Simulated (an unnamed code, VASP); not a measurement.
## Na2MgMnP2O7F3: VASP beside the unnamed code

One calculation is typed for both programs; each brings its own data sets and cutoff. How far apart do they land? The cell is taken from a series of runs on this material, whose earlier steps may have relaxed or scaled it; both programs get it as it stands.

Calculated with the unnamed code; plane waves, with VASP 6.6.1 beside it; single point at PBEsol, single point at PBE, DFT+U and single point at PBE.

## (1) Set-up

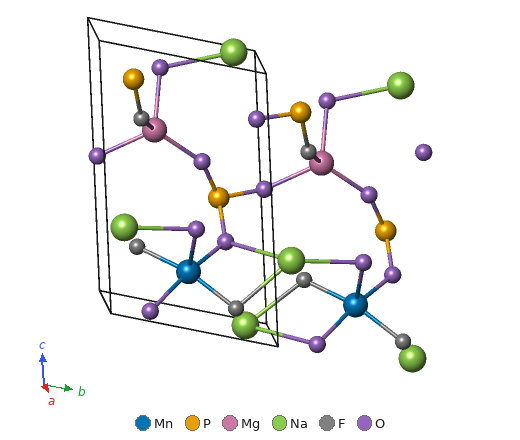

The starting structure, seen slightly off an axis (manganese blue, phosphorus orange, magnesium pink, sodium green, fluorine grey, oxygen purple). 1×2×1 cells are drawn. Bonds to atoms that aren't drawn are left out. Some periodic images of atoms are drawn too.

## (2) the unnamed code: single point, PBEsol

The unnamed code runs on its default PAW (the set named soft_2) files.

With cell and atoms fixed, the geometry can't cause a difference; cores, projectors, grids and the points listed under the comparison can.

Input file input.yaml:

```yaml
crystal:
  lattice:
    - [4.8325424116, 0.0, 0.0]
    - [-1.45406914, 5.4221184018, 0.0]
    - [-0.3802246942, -2.3615061507, 8.1128866003]
  atoms:
    - { symbol: Mn, position: [0.581064, 0.505565, 0.179446], spin: 4.0 }
    - { symbol: P, position: [0.196398, 0.731773, 0.445302] }
    - { symbol: P, position: [0.902796, 0.203283, 0.875002] }
    - { symbol: Mg, position: [0.350682, 0.35207, 0.660676] }
    - { symbol: Na, position: [0.256072, 0.855815, 0.998389] }
    - { symbol: Na, position: [0.86638, 0.111138, 0.317804] }
    - { symbol: F, position: [0.707837, 0.253515, 0.720545] }
    - { symbol: F, position: [0.776575, 0.770346, 0.093781] }
    - { symbol: F, position: [0.315943, 0.218432, 0.213942] }
    - { symbol: O, position: [0.175893, 0.010379, 0.508883] }
    - { symbol: O, position: [0.920132, 0.935273, 0.819196] }
    - { symbol: O, position: [0.898674, 0.543724, 0.366389] }
    - { symbol: O, position: [0.322308, 0.632487, 0.576605] }
    - { symbol: O, position: [0.404031, 0.74876, 0.304241] }
    - { symbol: O, position: [0.720582, 0.254838, 0.016207] }
    - { symbol: O, position: [0.185498, 0.412704, 0.881879] }
magnetization:
  spin_polarized: true
kpoints:
  mp_grid: { grid: [6, 4, 4] }
  band_path:
    path:
      - [[0.0, 0.0, 0.0], [-0.5, 0.0, 0.0]]
      - [[0.0, 0.0, -0.5], [0.0, 0.0, 0.0], [0.0, -0.5, 0.0]]
      - [[0.5, -0.5, 0.5], [0.0, 0.0, 0.0], [0.0, -0.5, 0.5]]
      - [[0.5, -0.5, 0.0], [0.0, 0.0, 0.0], [-0.5, 0.0, 0.5]]
    npoints: 8
scf:
  occupations: { method: fermi_dirac, width: 0.02 }
  n_extra_bands: 36
hamiltonian:
  xc: pbesol
  pseudopotentials: { kind: paw }
output:
  forces: true
  stress: true
  dos:
    projected: true
    de: 0.05
    e_range: [-30, 12]
    nscf_kmesh: { grid: [8, 8, 6] }
  fatbands: true
```

Command:

```
$ dft run input.yaml --threads 4 --pin off --max-ram 8192MiB --backend cpu --events-out ev --progress --plain --runs-dir out
```

Numbers of over 12 decimals in the logs are rounded to 6 here.

The program printed:

```text
scf.n_extra_bands = 36 over 58 filled bands (N_el = 116.0): the run solves 94 bands
Engine: dft, aarch64-unknown-linux-gnu
Pseudopotentials: kind: paw
Pseudopotential: Mn, paw, valence charge 15, recommended cutoff 420 eV (normal), Mn.paw
Pseudopotential: P, paw, valence charge 5, recommended cutoff 420 eV (normal), P.paw
Pseudopotential: Mg, paw, valence charge 10, recommended cutoff 420 eV (normal), Mg.paw
Pseudopotential: Na, paw, valence charge 9, recommended cutoff 420 eV (normal), Na.paw
Pseudopotential: F, paw, valence charge 7, recommended cutoff 420 eV (normal), F.paw
Pseudopotential: O, paw, valence charge 6, recommended cutoff 420 eV (normal), O.paw
Functional definition: PBEsol
  exchange = pbesol_x
  correlation = pbesol_c
Crystal: 16 atoms, lattice volume = 212.579 Å³
Basis set: ecut = 420 eV, 4149 PW (Γ), exchange–correlation on 72×80×120 points (8 copies of the dense FFT grid, shifted against one another)
Bands: 94, of which v1, the nominal top of the filled ones, is band 58 counted from 1 (57 counted from 0)
Symmetry: 1 space group operations
Space group: P1 (ITA 1), of the structure as read, at distance tolerance 6.0e-5 Å
Magnetic group: BNS 1.1 (UNI 1), of the structure as read, at distance tolerance 6.0e-5 Å
k-points: 52 of 96 (time reversal used)
Non-local potential: Mn, projectors of the file, l = 0: 3, l = 1: 2, l = 2: 3, l = 3: 1
Non-local potential: P, projectors of the file, l = 0: 2, l = 1: 2, l = 2: 2
Non-local potential: Mg, projectors of the file, l = 0: 3, l = 1: 2, l = 2: 1
Non-local potential: Na, projectors of the file, l = 0: 3, l = 1: 2, l = 2: 1
Non-local potential: F, projectors of the file, l = 0: 2, l = 1: 2, l = 2: 1
Non-local potential: O, projectors of the file, l = 0: 2, l = 1: 2, l = 2: 1
PAW form: soft (Blöchl's): semilocal exchange-correlation on the pseudo side does not see the compensation charge
PAW frozen core: Mn, regenerated for the run's functional, and the local potential with it (the file was generated under x = pbe(κ = 0.804, μ = 0.219515), c = pbe(β = 0.066725))
PAW frozen core: P, regenerated for the run's functional, and the local potential with it (the file was generated under x = pbe(κ = 0.804, μ = 0.219515), c = pbe(β = 0.066725))
PAW frozen core: Mg, regenerated for the run's functional, and the local potential with it (the file was generated under x = pbe(κ = 0.804, μ = 0.219515), c = pbe(β = 0.066725))
PAW frozen core: Na, regenerated for the run's functional, and the local potential with it (the file was generated under x = pbe(κ = 0.804, μ = 0.219515), c = pbe(β = 0.066725))
PAW frozen core: F, regenerated for the run's functional, and the local potential with it (the file was generated under x = pbe(κ = 0.804, μ = 0.219515), c = pbe(β = 0.066725))
PAW frozen core: O, regenerated for the run's functional, and the local potential with it (the file was generated under x = pbe(κ = 0.804, μ = 0.219515), c = pbe(β = 0.066725))
PAW one-centre angular grid: Mn, 590 points (default); XC on 64 Gauss nodes
PAW one-centre angular grid: P, 110 points (default); XC on 64 Gauss nodes
PAW one-centre angular grid: Mg, 110 points (default); XC on 64 Gauss nodes
PAW one-centre angular grid: Na, 110 points (default); XC on 64 Gauss nodes
PAW one-centre angular grid: F, 110 points (default); XC on 64 Gauss nodes
PAW one-centre angular grid: O, 110 points (default); XC on 64 Gauss nodes
Initial density: superposition of atomic densities (chi_scale 0.1, normalization cell, long waves kept (reshape's long-wave potential 0.43 eV rms))
Starting moments: Σ|m| = 4 μB on 1 of 16 sites
Initial wavefunctions: pseudopotential atomic-orbital guess
Functional: x = pbesol(κ = 0.804, μ = 0.123457), c = pbesol(β = 0.046)
SCF iter   1: F=—  HF=-16565.598451 eV  |F-HF|=—  |Δ(HF+E_count)|=         —  Δρ=1.34e-1 (↑1.22e-1 ↓1.34e-1)  dr2=1.71e2  dr2_m=5.07e-1  M=3.925 μB ∫|m|=3.935 μB  β_m=0.30  ethr=3.10e-3  ⟨swp⟩=7.5  Hψ=50841  notcnv=0  defer=1471
Mixer restart at iter 1: flushing history
preconditioner: auto → Kerker (q_TF=auto, 2.466 Å⁻¹)  [metal: Δε(μ)=0.010 eV  Ē_g=17.769 eV  σ=0.020 eV  W_gap=0.12  n_scr=54 (ndim 8)  ℏωp=23.3 eV  f_vac=0.048  D(μ)=3.66/eV (n_scr^D=22)]
spin=Collinear: Kerker preconditioning applied to the charge; magnetization (m = ρ↑ − ρ↓) channel mixes plain (no charge-response kernel on spin).
SCF iter   2: F=—  HF=-16556.660022 eV  |F-HF|=—  |Δ(HF+E_count)|=    8.94e0  Δρ=4.36e-2 (↑4.36e-2 ↓4.02e-2)  dr2=1.43e1  dr2_m=3.18e-1  M=4.000 μB ∫|m|=4.144 μB  β_m=0.31  ethr=3.10e-3  ⟨swp⟩=3.8  Hψ=19815  notcnv=0  defer=2906
[...]
SCF iter   7: F=—  HF=-16551.518062 eV  |F-HF|=—  |Δ(HF+E_count)|=   8.57e-4  Δρ=8.41e-4 (↑8.41e-4 ↓7.21e-4)  dr2=4.33e-3  dr2_m=7.30e-5  M=4.000 μB ∫|m|=4.174 μB  β_m=0.64  ethr=2.35e-5  ⟨swp⟩=3.0  Hψ=14596  notcnv=0  defer=3180
SCF iter   8: F=—  HF=-16551.519109 eV  |F-HF|=—  |Δ(HF+E_count)|=   1.05e-3  Δρ=3.25e-4 (↑3.25e-4 ↓3.20e-4)  dr2=6.80e-4  dr2_m=8.42e-6  M=4.000 μB ∫|m|=4.173 μB  β_m=0.68  ethr=3.73e-6  ⟨swp⟩=2.8  Hψ=14240  notcnv=0  defer=3180
SCF iter   9: F=—  HF=-16551.519604 eV  |F-HF|=—  |Δ(HF+E_count)|=   4.94e-4  Δρ=1.77e-4 (↑1.77e-4 ↓1.70e-4)  dr2=2.43e-4  dr2_m=1.59e-6  M=4.000 μB ∫|m|=4.174 μB  β_m=0.71  ethr=5.86e-7  ⟨swp⟩=2.5  Hψ=14609  notcnv=0  defer=3180
SCF iter  10: F=—  HF=-16551.519724 eV  |F-HF|=—  |Δ(HF+E_count)|=         —  Δρ=1.22e-4 (↑1.22e-4 ↓5.63e-5)  dr2=4.84e-5  dr2_m=2.99e-6  M=4.000 μB ∫|m|=4.174 μB  β_m=0.71  ethr=2.10e-7  ⟨swp⟩=2.3  Hψ=15903  notcnv=0  defer=3180
Mixer restart at iter 10: flushing history
SCF iter  11: F=—  HF=-16551.519756 eV  |F-HF|=—  |Δ(HF+E_count)|=   3.16e-5  Δρ=9.08e-5 (↑9.08e-5 ↓5.35e-5)  dr2=3.62e-5  dr2_m=9.96e-7  M=4.000 μB ∫|m|=4.174 μB  β_m=0.56  ethr=4.17e-8  ⟨swp⟩=2.5  Hψ=16329  notcnv=0  defer=3180
SCF iter  12: F=—  HF=-16551.519749 eV  |F-HF|=—  |Δ(HF+E_count)|=   6.47e-6  Δρ=1.32e-5 (↑1.32e-5 ↓1.21e-5)  dr2=2.15e-6  dr2_m=1.55e-8  M=4.000 μB ∫|m|=4.174 μB  β_m=0.77  ethr=3.12e-8  ⟨swp⟩=2.1  Hψ=16209  notcnv=0  defer=3180
SCF iter  13: F=—  HF=-16551.519754 eV  |F-HF|=—  |Δ(HF+E_count)|=   4.71e-6  Δρ=1.32e-5 (↑1.32e-5 ↓1.32e-5)  dr2=1.03e-6  dr2_m=9.93e-9  M=4.000 μB ∫|m|=4.174 μB  β_m=0.67  ethr=1.85e-9  ⟨swp⟩=2.3  Hψ=14891  notcnv=0  defer=3180
SCF iter  14: F=—  HF=-16551.519754 eV  |F-HF|=—  |Δ(HF+E_count)|=   4.13e-7  Δρ=2.95e-6 (↑2.95e-6 ↓2.38e-6)  dr2=3.71e-8  dr2_m=2.22e-9  M=4.000 μB ∫|m|=4.174 μB  β_m=0.63  ethr=8.89e-10  ⟨swp⟩=2.0  Hψ=14673  notcnv=0  defer=3180
SCF iter  15: F=-16551.519754 eV  HF=-16551.519754 eV  |F-HF|=2.15e-10  |Δ(HF+E_count)|=   1.24e-8  Δρ=1.20e-6 (↑1.20e-6 ↓7.33e-7)  dr2=5.64e-9  dr2_m=3.46e-10  M=4.000 μB ∫|m|=4.174 μB  ethr=3.19e-11  ⟨swp⟩=14.4  Hψ=76062  notcnv=0
SCF 1 converged in 15 iterations: F = -16551.519754 eV  dr2 = 5.64e-9
  greatest PAW one-centre occupation: 1.002 electrons in one spin orbital (limit 2), on the Mn atom at site 0 (counted from 0), in its partial waves of l = 1
NSCF: frozen V_eff on 60 k-points
NSCF: frozen V_eff on 196 k-points
SCF converged after 15 iterations
Magnetization: 4.0000 μB (60.0000 up, 56.0000 down)
Absolute magnetization: 4.1830 μB (∫|ρ↑−ρ↓|, with the PAW one-centre terms)
Spin contamination: 0.0375 ħ² per cell (⟨S²⟩ above its minimum at these occupations)
Per-site moments (μB) at R_I (Å): [(3.132868, 0.773575), (0.00484546, 0.632167), (0.00151272, 0.611252), (0.000183452, 0.791655), (0.000348096, 0.948184), (0.000422205, 0.928256), (0.00184422, 0.701368), (0.033911, 0.773575), (0.036993, 0.775155), (-0.00738172, 0.638534), (-0.00496235, 0.611252), (0.076983, 0.638132), (0.010706, 0.632167), (0.012473, 0.659510), (0.00683116, 0.630163), (0.00959926, 0.636031)]
Free energy (F): -16551.519754 eV
Harris-Foulkes:  -16551.519754 eV  (|F-HF|=2.15e-10)
Internal energy: -16551.519754 eV  (E = F + TS)
E sigma→0 (E₀):  -16551.519754 eV
Fermi energy:    4.571736 eV
--- Per-component energies (eV) ---
  E_band       = -1506.453416
  E_kinetic    = 2623.313445
  E_local      = -12515.641277  (includes V_loc(G=0)·N_el)
  E_nonlocal   = 1194.683483
  E_hartree    = 4710.426274
  E_xc         = -1088.007878
  E_vxc        = -1363.560833  (∫ρ·V_xc dr)
  E_paw        = -4816.237781  (= ΣΔE_a)
  E_vpaw       = -866.120629  (= ΣTr[D̂ρ^β])
  E_aug_tail   = 0.023457  (compensation charges beyond the density's cutoff)
  E_ewald      = -6660.883913
  E_core_change = 0.804436  (= ΣΔE_core)
  E_smearing   = -0.000000  (= −TS)
  E_closure    = 0.000000  (closes the sum)
  Σ components = -16551.519754   (vs F -16551.519754, Δ=0.00e0)
--- Forces (eV/Å), atoms counted from 1 ---
  atom   1  Mn    -0.07965373     0.15657987     0.06895444
  atom   2  P      0.07595405     0.08016462    -0.00176336
  atom   3  P      0.00238944     0.16875883    -0.12755091
  atom   4  Mg    -0.01973056    -0.03631981     0.03553785
  atom   5  Na    -0.06014493    -0.01597034     0.02717601
  atom   6  Na     0.00366072    -0.01508878    -0.01737383
  atom   7  F      0.09137390    -0.10786901     0.17715773
  atom   8  F     -0.17824806    -0.64071773     0.33859959
  atom   9  F      0.32736510     0.62560737    -0.08633836
  atom  10  O      0.06644191    -0.07491950    -0.02744912
  atom  11  O     -0.06120961     0.10825470     0.06226891
  atom  12  O     -0.14799417     0.04526248    -0.20215244
  atom  13  O     -0.07551157     0.01275494    -0.12445467
  atom  14  O      0.41182248    -0.41829139    -0.30273559
  atom  15  O     -0.23787542     0.21957019     0.29398964
  atom  16  O     -0.11865097    -0.10779257    -0.11389877
  max |Σ_I F_I| component: 3.29e-5 eV/Å
--- Stress (GPa, compression-positive) ---
       -3.139572       0.004953       0.598487
        0.004951      -4.273891       0.001974
        0.598484       0.001974      -2.973143
  P = ⅓ Tr σ = -3.4622 GPa (-34.622 kbar)
--- Band table (eV; the first three rows and the last of 104) ---
  k-point 0 ↑: bands = [... 54 lower, 2.5063, 2.7295, 2.7865, 2.8832, 3.0809, 3.8990, 5.1995, 7.4708, ... 32 higher]
  k-point 1 ↑: bands = [... 54 lower, 2.4839, 2.6879, 2.7683, 2.8829, 3.0796, 3.8970, 5.2011, 7.7094, ... 32 higher]
  k-point 2 ↑: bands = [... 54 lower, 2.4524, 2.6179, 2.7699, 2.8852, 3.0787, 3.8950, 5.2023, 8.1268, ... 32 higher]
  k-point 51 ↓: bands = [... 54 lower, 2.6530, 2.7627, 6.0125, 6.1621, 6.2687, 6.8763, 7.1355, 9.9222, ... 32 higher]
```

Wall time 14 min (4 threads of Arm Neoverse N1, shared host); peak memory 3.4 GiB.

(Part 1 of 3 ends here.)

[Lines on the potential files, build, host, timing and source positions are cut from VASP's logs without a mark.]

[Logs are printed without paths, hosts, clocks, repeated set-up lines and the standing remarks that a program may print on its own settings, such as how far it seeks lower states.]

[Hosts, paths, dates, database ids (printed as entryN), source tags and the programs' standing remarks are cut or masked in the printed files.]
